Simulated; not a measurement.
## C₂H₈OSi: single-point calculation

The run: single-point calculation of C₂H₈OSi. Method and program: RKS PBE0-D4/def2-TZVPP.

The geometry is the reactant side of a reaction. The reaction was set up to form Si1–H4 and to break Si1–C2 and C3–H4 (atoms counted from 1 in the order of the input); sticks are drawn by distance alone. The geometry comes from this level: PBE0-D4/def2-TZVP.

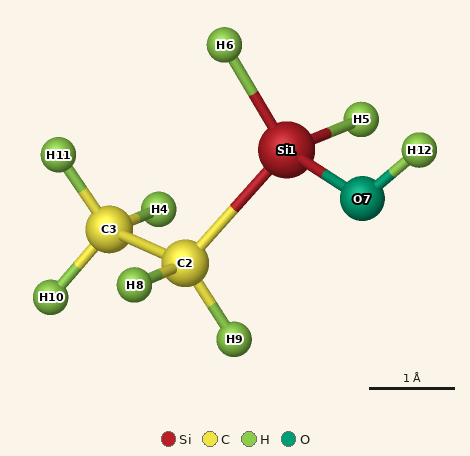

**Figure 1.** The structure as given in the input (ball-and-stick view, seen at a tilt; atoms are numbered from 1 in the order of the input).

Input file
```yaml
crystal:
  periodic: [false, false, false]
  atoms:
    - {symbol: Si, position_ang: [0.652979, 0.955403, -0.197261]}
    - {symbol: C, position_ang: [0.013148, -0.788663, -0.075063]}
    - {symbol: C, position_ang: [-1.389143, -0.867229, 0.523885]}
    - {symbol: H, position_ang: [-2.113510, -0.309629, -0.075877]}
    - {symbol: H, position_ang: [-0.252679, 1.786953, -1.044867]}
    - {symbol: H, position_ang: [0.695327, 1.592197, 1.152814]}
    - {symbol: O, position_ang: [2.165571, 0.879431, -0.856683]}
    - {symbol: H, position_ang: [0.722119, -1.369814, 0.524175]}
    - {symbol: H, position_ang: [0.030044, -1.228254, -1.077972]}
    - {symbol: H, position_ang: [-1.741932, -1.899465, 0.584258]}
    - {symbol: H, position_ang: [-1.417321, -0.453354, 1.535436]}
    - {symbol: H, position_ang: [2.635497, 1.702323, -0.992944]}
basis:
  gaussian: {orbitals: def2-TZVPP}
hamiltonian: {xc: pbe0, dispersion: d4}
output: {orbitals: {seedname: orbitals}}
```

Run on 4 threads of Arm Neoverse V1, 23 GiB of memory available, shared host.

Launched with:
```bash
dft run in.yaml --threads 4 --pin off --events-out ev --progress --plain --max-ram 9574MiB
```

Log
```
Functional definition: PBE0
  name "PBE0"
  cite "Adamo & Barone, J. Chem. Phys. 110, 6158 (1999) doi:10.1063/1.478522"
  cite "Perdew, Burke & Ernzerhof, Phys. Rev. Lett. 77, 3865 (1996) doi:10.1103/PhysRevLett.77.3865"
  parent pbe
  parameter a = 0.25
  parameter kappa = 0.804
  parameter beta = 0.06672455060314922
  exchange = (1 - a)*pbe_x(kappa = kappa, mu = beta*pi^2/3) + a*exact_x
  correlation = pbe_c(beta = beta)
1274 factors; their error is unknown
mean field evaluation 1: about -12113.8937 eV, gradient 7.3e1 eV
mean field evaluation 2: about -12103.8550 eV, gradient 1.0e2 eV
mean field evaluation 4: about -12124.2974 eV, gradient 5.4e0 eV
mean field evaluation 8: about -12124.3571 eV, gradient 5.5e-2 eV
mean field evaluation 16: about -12124.3689 eV, gradient 5.3e-5 eV
mean field -12124.36886695 eV, -445.5623376678 hartree, gradient 5.3e-5 eV, S^2 0.000000; 0 other end points of the search recorded, 0 dependent functions left out
reference -12124.36889979 eV, -445.5623388749 hartree; 21, 21 occupied and 226, 226 virtual orbitals, 1274 factors
Total energy: -12124.54239310 eV, -445.5687146365 hartree
```

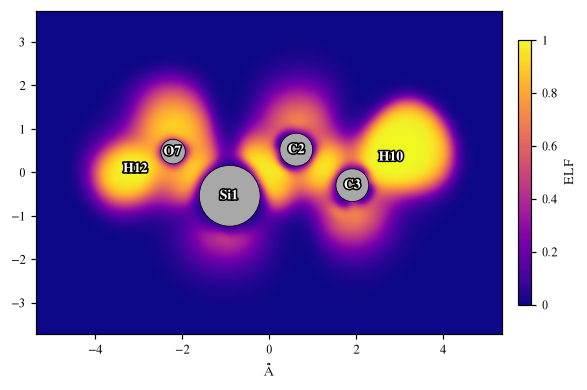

**Figure 2.** ELF on the plane of atoms C2, Si1 and O7. Grey discs, where drawn, cover atomic cores. The section cuts through Si, C, O and H sites. C–C (1.53 Å): the ELF peaks at about 0.95 between the atoms, which marks a shared electron pair. Si–O (1.65 Å): the ELF peaks at about 0.90 between the atoms (a shared but strongly polarised pair). C–Si (1.86 Å): the ELF peaks at about 0.95 between the atoms (a covalent bond). C–H (1.09 Å): the ELF climbs to about 1 towards the hydrogen; a covalent bond by its length.

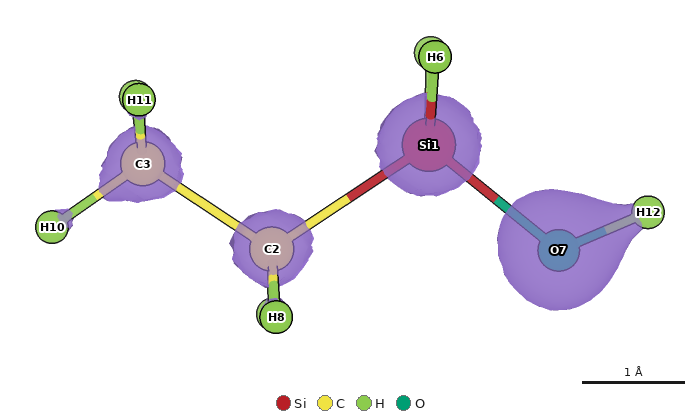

**Figure 3.** Isosurface of the electron density at 2 e/Å³ (purple), seen at a tilt. At this value the surface falls into eleven separate pieces. It is pinched off along the C–C (1.53 Å), Si–O (1.65 Å) and C–Si (1.86 Å) contacts. On the grid the lowest density along these lines, outside the cores, is 1.6 e/Å³ (C–C, 1.53 Å), 1 e/Å³ (Si–O, 1.65 Å), 0.87 e/Å³ (C–Si, 1.86 Å) and 2.5 e/Å³ (O–H, 0.96 Å).

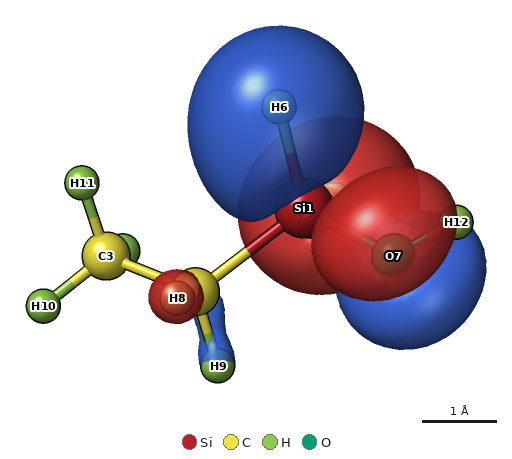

**Figure 4.** The HOMO−1 at ±0.08 Å⁻³ᐟ² (blue and red are the two phases), seen at a tilt. Its weight (Hirshfeld) is mainly on O7 (35 %), Si1 (25 %), H5 (20 %) and H6 (20 %). Its energy is −8.43 eV.

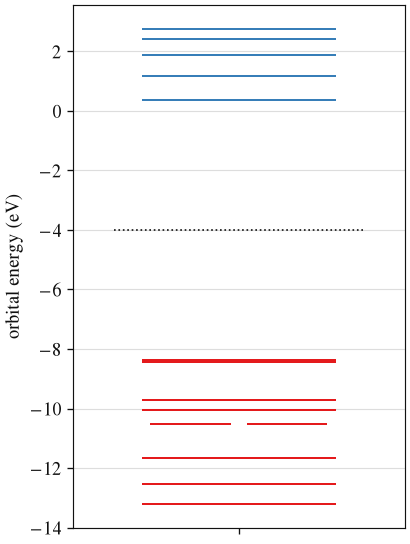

**Figure 5.** Orbital energies near the frontier; the dotted line parts filled from empty levels, and levels within 0.02 eV of each other stand side by side. Highest filled −8.37 eV, lowest empty 0.36 eV, 8.73 eV apart.

Summary

| quantity | value |
| --- | --- |
| outcome | converged |
| total energy | −12124.5424 eV |
| mean-field energy | −12124.3689 eV |
| dispersion energy | −0.1735 eV |
| SCF solution under orbital rotations | stable |
| HOMO | −8.37 eV |
| LUMO | 0.36 eV |
| wall time | 2.6 s (CPU time 9.3 s) |
| peak memory | 0.53 GiB |
